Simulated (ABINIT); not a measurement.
# AlN: band gap against temperature

AlN, cubic, space group Fm3̄m (No. 225), a = 4.004 Å. The shift comes from the electron–phonon self-energy, computed by ABINIT with LDA and summed on 24 × 24 × 24 phonon wavevectors, taken at the Kohn–Sham energies.

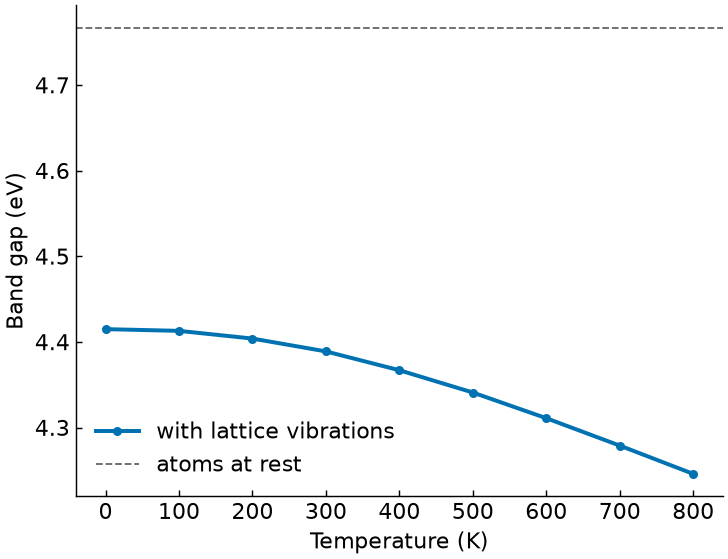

Even at 0 K the zero-point motion lowers the gap by 352 meV. At 300 K the shift is −378 meV. Above about 500 K the curve is nearly straight, with a slope of −0.32 meV/K. At the band edges the quasiparticle weight is as low as 0.66, so this simple sum is rough here. Thermal expansion is left out, and the gap of the resting crystal, 4.77 eV, is that of LDA, which is too small as a rule. This is not the usual form of AlN, which has the space group P6₃mc.

Wall times in the study that this comes from, which may hold more runs than are used here (ABINIT, LDA, AlN, 2 atoms, cutoff 42 Ha, q-mesh 4×4×4), all on 4 MPI ranks of Arm Neoverse V1, shared host:

| run | k-mesh | dense mesh | wall time |
| --- | --- | --- | --- |
| phonons and first-order potentials by linear response | 8×8×8 | – | 6.6 min |
| electron-phonon self-energy | 24×24×24 | 24×24×24 | 89 s |

Each time is that of one step. Some steps read the files of earlier runs, which need not all be listed here.
